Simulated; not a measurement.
**Ge_Mg in MgF2 (P4_2/mnm): charge-transition levels and formation energies**

Aim: at which Fermi levels does Ge_Mg in MgF2 (P4_2/mnm) change its charge? The model is a cell of 72 host atoms with 1 Mg taken out and 1 Ge put in.

Main program and level: unnamed code; place-levels on PBEsol runs: charge-transition levels and formation energies with image-charge correction and potential alignment at the atomic sites; PAW set soft_1.

## 1. Starting point

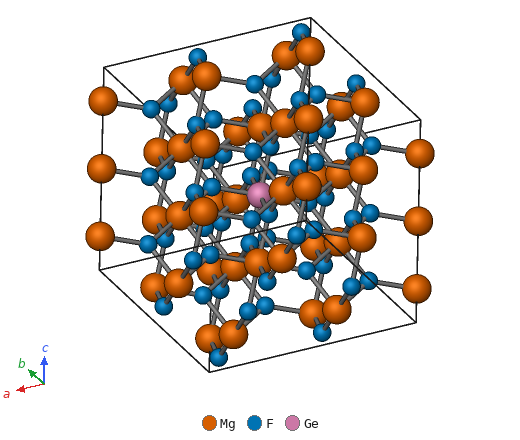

The cell as given, from a free direction (magnesium orange, fluorine blue, germanium pink). Some periodic images of atoms are drawn too.

The cell holds 72 atoms: 23 Mg, 48 F and 1 Ge. Its edges and angles: a = 9.279 Å, b = 9.279 Å, c = 9.191 Å, α = 90.0°, β = 90.0°, γ = 90.0°. It derives from MgF2 (space group P4_2/mnm). Nearest the centre at fractional (0.500, 0.500, 0.667): Ge68 at 0.00 Å, F15 at 1.99 Å, F71 at 1.99 Å, F28 at 2.00 Å, F54 at 2.00 Å, F34 at 2.00 Å, F48 at 2.00 Å, Mg62 at 3.06 Å.

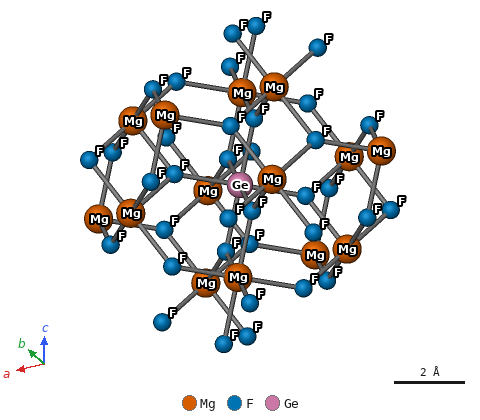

The atoms within 5 Å of the centre.

Coordinates:

```xyz
72
Lattice="9.2787 0.0000 0.0000 0.0000 9.2787 0.0000 0.0000 0.0000 9.1909" Properties=species:S:1:pos:R:3 pbc="T T T"
Mg    2.3197    2.3197    1.5318
Mg    0.0000    0.0000    0.0000
F     3.2315    3.2315    0.0000
F     3.7276    0.9118    1.5318
F     1.4079    1.4079    0.0000
F     0.9118    3.7276    1.5318
Mg    2.3197    2.3197    4.5955
Mg    0.0000    0.0000    3.0636
F     3.2315    3.2315    3.0636
F     3.7276    0.9118    4.5955
F     1.4079    1.4079    3.0636
F     0.9118    3.7276    4.5955
Mg    2.3197    2.3197    7.6591
Mg    0.0000    0.0000    6.1273
F     3.2315    3.2315    6.1273
F     3.7276    0.9118    7.6591
F     1.4079    1.4079    6.1273
F     0.9118    3.7276    7.6591
Mg    2.3197    6.9591    1.5318
Mg    0.0000    4.6394    0.0000
F     3.2315    7.8709    0.0000
F     3.7276    5.5512    1.5318
F     1.4079    6.0472    0.0000
F     0.9118    8.3669    1.5318
Mg    2.3197    6.9591    4.5955
Mg    0.0000    4.6394    3.0636
F     3.2315    7.8709    3.0636
F     3.7276    5.5512    4.5955
F     1.4079    6.0472    3.0636
F     0.9118    8.3669    4.5955
Mg    2.3197    6.9591    7.6591
Mg    0.0000    4.6394    6.1273
F     3.2315    7.8709    6.1273
F     3.7276    5.5512    7.6591
F     1.4079    6.0472    6.1273
F     0.9118    8.3669    7.6591
Mg    6.9591    2.3197    1.5318
Mg    4.6394    0.0000    0.0000
F     7.8709    3.2315    0.0000
F     8.3669    0.9118    1.5318
F     6.0472    1.4079    0.0000
F     5.5512    3.7276    1.5318
Mg    6.9591    2.3197    4.5955
Mg    4.6394    0.0000    3.0636
F     7.8709    3.2315    3.0636
F     8.3669    0.9118    4.5955
F     6.0472    1.4079    3.0636
F     5.5512    3.7276    4.5955
Mg    6.9591    2.3197    7.6591
Mg    4.6394    0.0000    6.1273
F     7.8709    3.2315    6.1273
F     8.3669    0.9118    7.6591
F     6.0472    1.4079    6.1273
F     5.5512    3.7276    7.6591
Mg    6.9591    6.9591    1.5318
Mg    4.6394    4.6394    0.0000
F     7.8709    7.8709    0.0000
F     8.3669    5.5512    1.5318
F     6.0472    6.0472    0.0000
F     5.5512    8.3669    1.5318
Mg    6.9591    6.9591    4.5955
Mg    4.6394    4.6394    3.0636
F     7.8709    7.8709    3.0636
F     8.3669    5.5512    4.5955
F     6.0472    6.0472    3.0636
F     5.5512    8.3669    4.5955
Mg    6.9591    6.9591    7.6591
Ge    4.6394    4.6394    6.1273
F     7.8709    7.8709    6.1273
F     8.3669    5.5512    7.6591
F     6.0472    6.0472    6.1273
F     5.5512    8.3669    7.6591
```

Known beforehand: the electronic dielectric constant, (2.03, 2.03, 2.06), and the static one, (5.73, 5.73, 4.84), from a response run on this crystal (DFPT, PBEsol) at that run's own cell.

The cell's shortest repeat is 9.2 Å.

## 2. The runs of each charge state

A transition level is the Fermi level at which two charge states cost the same, so each charge needs its own total energy, at its own relaxed structure.

Each atom starts 0.05 Å or so off its site in a random direction: a symmetric start keeps its symmetry, and would miss off-centre moves and Jahn–Teller distortions. Forces are taken at one point at (¼, ¼, ¼). The cell holds 1 electron more than the neutral one, with a uniform background that keeps it neutral on the whole. The electron count is odd, so at least one spin is unpaired; this run locks the moment at 1 μB.

The sampling was tested on the host first: at the k-points planned (1x1x1 shifted 0.25 0.25 0.25) its energy lies 0.000 eV an atom from the dense-mesh value, under the bound of 0.02 eV set for this test; that bounds the host's error, not the defect's.

One state's input; the others differ in charge, spin, start and seed, and in occupations where the table says so.

File qm1_M1.relax/input.yaml:

```yaml
crystal:
  lattice:
    - [4.63936861, 0.0, 0.0]
    - [0.0, 4.63936861, 0.0]
    - [0.0, 0.0, 3.06364118]
  atoms:
    - { symbol: Mg, position: [0.5, 0.5, 0.5] }
    - { symbol: Mg, position: [0.0, 0.0, 0.0] }
    - { symbol: F, position: [0.69653738, 0.69653738, 0.0] }
    - { symbol: F, position: [0.80346262, 0.19653738, 0.5] }
    - { symbol: F, position: [0.30346262, 0.30346262, 0.0] }
    - { symbol: F, position: [0.19653738, 0.80346262, 0.5] }
  supercell: [2, 2, 3]
  defects: [{ substitution: { at: 67, symbol: Ge } }]
total_charge: -1
basis:
  ecutwfc: 420
  xc_grid: 2
hamiltonian:
  xc: pbesol
  pseudopotentials: { kind: paw, paw: { folder: soft_1 }, xc_functional: pbe }
kpoints:
  mp_grid: { grid: [1, 1, 1], shift: [0.25, 0.25, 0.25] }
magnetization:
  spin_polarized: true
  initial_magnetization: 1
  spin_locking: { lock_magnetization: hard }
scf:
  occupations: { method: fixed }
  max_iter: 60
output:
  forces: true
  charged_corrections: { epsilon: [2.03, 2.03, 2.06], static_epsilon: [5.73, 5.73, 4.84] }
relax:
  f_tol: 0.02
  max_steps: 80
  random_displacement: { amplitude: 0.05, seed: 6192 }
checkpoint:
  write: "../qm1_M1.relax.run"
  compress: false
  write_wavefunctions: true
  write_every: 100000
```

The run is started by

```sh
$ dft run input.yaml --threads 4 --pin off --max-ram 15073MiB --backend cpu --events-out ev --progress --plain --runs-dir out
```

The relaxed structure is kept and the sampling changed to a 2×2×2 shifted mesh.

The run of this state that the levels use, under PBEsol:

File qm1_M1.point/input.yaml:

```yaml
crystal:
  checkpoint: "../qm1_M1.relax.run"
  host: checkpoint
total_charge: -1
basis:
  ecutwfc: 420
  xc_grid: 2
hamiltonian:
  xc: pbesol
  pseudopotentials: { kind: paw, paw: { folder: soft_1 }, xc_functional: pbe }
kpoints:
  mp_grid: { grid: [2, 2, 2], shift: [0.5, 0.5, 0.5] }
magnetization:
  spin_polarized: true
  initial_magnetization: 1
  spin_locking: { lock_magnetization: hard }
scf:
  occupations: { method: fermi_dirac, width: 0.01 }
  max_iter: 60
output:
  forces: true
  eigenvalues: true
  charged_corrections:
    epsilon: [2.03, 2.03, 2.06]
    static_epsilon: [5.73, 5.73, 4.84]
    defect_position: [0.5, 0.5, 0.666667]
  eigenstates: { localisation: true }
  populations: true
  efg: {}
checkpoint:
  read: "../qm1_M1.relax.run"
  write: "../qm1_M1.point.run"
  compress: false
  write_wavefunctions: false
  write_every: 100000
```

Relaxations under PBEsol at one point at (¼, ¼, ¼); times on 4 threads of Arm Neoverse V1, shared host:

```
charge  moment (μB)  occupations    outcome  steps  largest displacement against the far atoms (Å)     time
    −1            1        fixed  converged     12                                            0.66  5.8 min
     0            0        fixed  converged      5                                            0.20     67 s
    +1            1        fixed  converged      4                                            0.07    2 min
    +2            0        fixed  converged      6                                            0.19     90 s
```

Single points under PBEsol at a 2×2×2 shifted mesh; times on 4 threads of Arm Neoverse V1, shared host:

```
charge  moment (μB)  occupations    outcome     time
    −1            1  fermi-dirac  converged  3.5 min
     0            0  fermi-dirac  converged     84 s
    +1            1  fermi-dirac  converged    3 min
    +2            0  fermi-dirac  converged     85 s
```

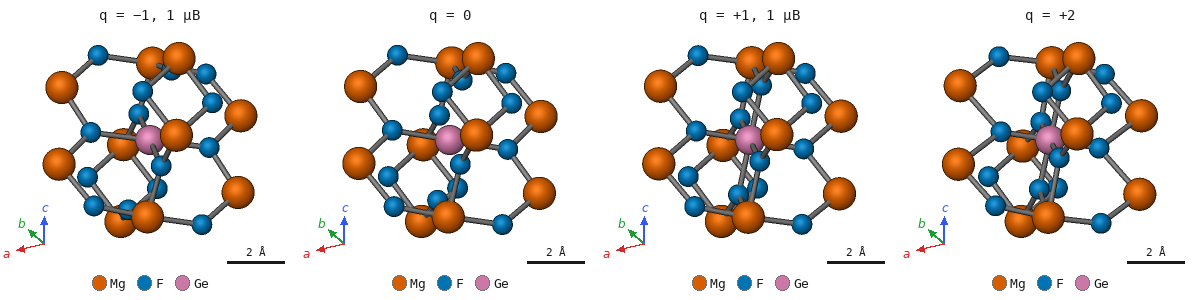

The structures near the centre after relaxation with PBEsol, by charge.

Distances (Å) from Ge68 to the nearest atoms after relaxation with PBEsol:

| charge | moment (μB) | 1. | 2. | 3. | 4. | 5. | 6. |
| --- | --- | --- | --- | --- | --- | --- | --- |
| −1 | 1 | F 2.17 | F 2.17 | F 2.24 | F 2.24 | F 2.60 | F 2.61 |
| 0 | 0 | F 2.13 | F 2.14 | F 2.19 | F 2.19 | F 2.20 | F 2.20 |
| +1 | 1 | F 1.98 | F 1.99 | F 2.00 | F 2.00 | F 2.00 | F 2.00 |
| +2 | 0 | F 1.82 | F 1.82 | F 1.82 | F 1.82 | F 1.82 | F 1.82 |

## 3. Placing the levels, PBEsol

A charged cell interacts with its images and the background, and its potential has another zero than the host's. place-levels removes the first by a point-charge model, screened by the static dielectric constant since the ions have relaxed around the charge, and the second by comparing potentials at atoms far from the defect.

The host is a run of the defect-free crystal in the same cutoffs, grids and k-points, so that basis and sampling errors cancel in part in the differences. Its band edges come from a run of the primitive cell that searches the zone for them. The host is run in a cell of 18 atoms on a matching mesh. Chemical potentials are energies per atom of Mg (hcp) and Ge (diamond), run with the same functional and cutoff.

File levels.point.yaml:

```yaml
host:
  run: host.point.run
  levels_from: { run: edges.point.run }
states: [qm1_M1.point.run, q0.point.run, qp1_M1.point.run, qp2.point.run]
geometry_from:
  qm1_M1.point.run: qm1_M1.relax.run
  q0.point.run: q0.relax.run
  qp1_M1.point.run: qp1_M1.relax.run
  qp2.point.run: qp2.relax.run
  host.point.run: host.relax.run
chemical_potentials:
  Mg:
    energy: -1912.054729
    dataset: "<sha256 of the dataset>"
  Ge:
    energy: -4253.503085
    dataset: "<sha256 of the dataset>"
epsilon: [2.03, 2.03, 2.06]
static_epsilon: [5.73, 5.73, 4.84]
vertical:
  - { from: qm1_M1.point.run, to: qm1_M1.point_neutral.run }
  - { from: qp1_M1.point.run, to: qp1_M1.point_neutral.run }
  - { from: qp2.point.run, to: qp2.point_neutral.run }
```

The run is started by

```sh
$ dft place-levels levels.point.yaml -- --threads 4 --pin off --max-ram 15073MiB
```

Numbers of over 12 decimals in the logs are rounded to 6 here.

Log:

```text
[... repeated set-up lines and file paths are left out, and long positions are rounded to six places ...]
(+2/+1) 2.960 eV above the valence edge, 3.927 eV under the conduction edge; not on the lower envelope
(+1/0) 2.534 eV above the valence edge, 4.354 eV under the conduction edge; not on the lower envelope
(0/-1) 7.398 eV above the valence edge, in the conduction band
(+2/0) 2.747 eV above the valence edge, 4.140 eV under the conduction edge: charges between them are lowest nowhere
formation energy of charge +2: -0.208 eV with the Fermi level at the valence edge
formation energy of charge +1: +2.752 eV with the Fermi level at the valence edge
formation energy of charge 0: +5.286 eV with the Fermi level at the valence edge
formation energy of charge -1: +12.683 eV with the Fermi level at the valence edge
vertical -1 to 0: no energy, since no alignment is typed
  the change from vertical[0].from (qm1_M1.point.run) to vertical[0].to (qm1_M1.point_neutral.run): by its potential at epsilon [2.03, 2.03, 2.06] it stands at 0.500 0.500 0.667, with an rms radius of about 1.8 Å (1.0 1.0 1.1 Å across the planes of the cell's [...]
vertical +1 to 0: no energy, since no alignment is typed
  the change from vertical[1].from (qp1_M1.point.run) to vertical[1].to (qp1_M1.point_neutral.run): by its potential at epsilon [2.03, 2.03, 2.06] it stands at 0.500 0.500 0.667, with an rms radius of about 2.1 Å (1.1 1.1 1.3 Å across the planes of the cell's [...]
vertical +2 to 0: no energy, since no alignment is typed
  the change from vertical[2].from (qp2.point.run) to vertical[2].to (qp2.point_neutral.run): by its potential at epsilon [2.03, 2.03, 2.06] it stands at 0.500 0.500 0.667, with an rms radius of about 3.3 Å (1.9 1.9 2.0 Å across the planes of the cell's [...]
  edges by pbesol of host.levels_from (edges.point.run), its mesh sampled to repeats of 27.57 Å (the valence edge +0.099 eV and the conduction edge -0.585 eV from those of the host's own run), gap 6.887 eV; the host is sampled to repeats of 26.12 Å
  the defect's cells are sampled to repeats of 26.12 Å, like sampling
  charge +2: -86776.8386 eV with its correction of +1.714 eV, at epsilon [5.73, 5.73, 4.84], aligned at sites: +0.0430 eV, mean over 37 atomic sites at or beyond 4.60 Å from the defect at [0.5000, 0.5000, 0.6667], with +0.000000 for the charge's moments and [...]
  charge +1: -86771.6735 eV with its correction of +0.496 eV, at epsilon [5.73, 5.73, 4.84], aligned at sites: +0.0893 eV, mean over 37 atomic sites at or beyond 4.60 Å from the defect at [0.5000, 0.5000, 0.6667], with +0.000000 for the charge's moments and [...]
  charge 0: +0.000 eV for its dipole among its images, +0.000 omitted
  charge -1: -86757.3321 eV with its correction of +0.277 eV, at epsilon [5.73, 5.73, 4.84], aligned at sites: +0.1302 eV, mean over 37 atomic sites at or beyond 4.60 Å from the defect at [0.5000, 0.5000, 0.6667], with -0.048816 for the charge's moments and [...]
  of states[3] (qp2.point.run): it parts from the run at its places by a charge that spreads by about 2 Å along one vector (1.6 Å or more is wide), by its potential at epsilon [2.03, 2.03, 2.06], taken for that of held ions (one typed too small widens it), [...]
  of states[2] (qp1_M1.point.run): its alignment with the host at atomic sites is doubtful: the mean over the far sites moves by +0.0639 eV from their farther parts to their nearer, more than 0.05 eV. [...]
  of states[0] (qm1_M1.point.run): its alignment with the host at atomic sites is doubtful: the mean over the far sites moves by +0.0682 eV from their farther parts to their nearer, more than 0.05 eV. [...]
  of vertical[0].from (qm1_M1.point.run): its displacements don't fall off away from the defect: farther atoms stand 0.016 Å off the host's places. [...]
  of vertical[0].to (qm1_M1.point_neutral.run): its displacements don't fall off away from the defect: farther atoms stand 0.016 Å off the host's places. [...]
  of vertical[1].from (qp1_M1.point.run): its displacements don't fall off away from the defect: farther atoms stand 0.016 Å off the host's places. [...]
  of vertical[1].to (qp1_M1.point_neutral.run): its displacements don't fall off away from the defect: farther atoms stand 0.016 Å off the host's places. [...]
  of vertical[2].from (qp2.point.run): its displacements don't fall off away from the defect: farther atoms stand 0.016 Å off the host's places. [...]
  of vertical[2].to (qp2.point_neutral.run): its displacements don't fall off away from the defect: farther atoms stand 0.016 Å off the host's places. [...]
```

The job ended after 0.53 s (4 threads of Arm Neoverse V1, shared host).

[end of part 1 of 2]

[Logs are printed without paths, hosts, clocks, repeated set-up lines and the standing remarks that a program may print on its own settings, such as how far it seeks lower states.]

[Hosts, paths, dates, database ids (printed as entryN), source tags and the programs' standing remarks are cut or masked in the printed files.]

[Where a table of states has a column of steps, it counts the stored structures, which are thinned; the runs took as many ionic steps or more.]

[A defect's name tells the site on which it was built; relaxed atoms can leave that site.]

[For some hosts the program warned that the k-mesh of the response run may be too coarse for force constants and the static dielectric constant; such warnings are not shown here.]
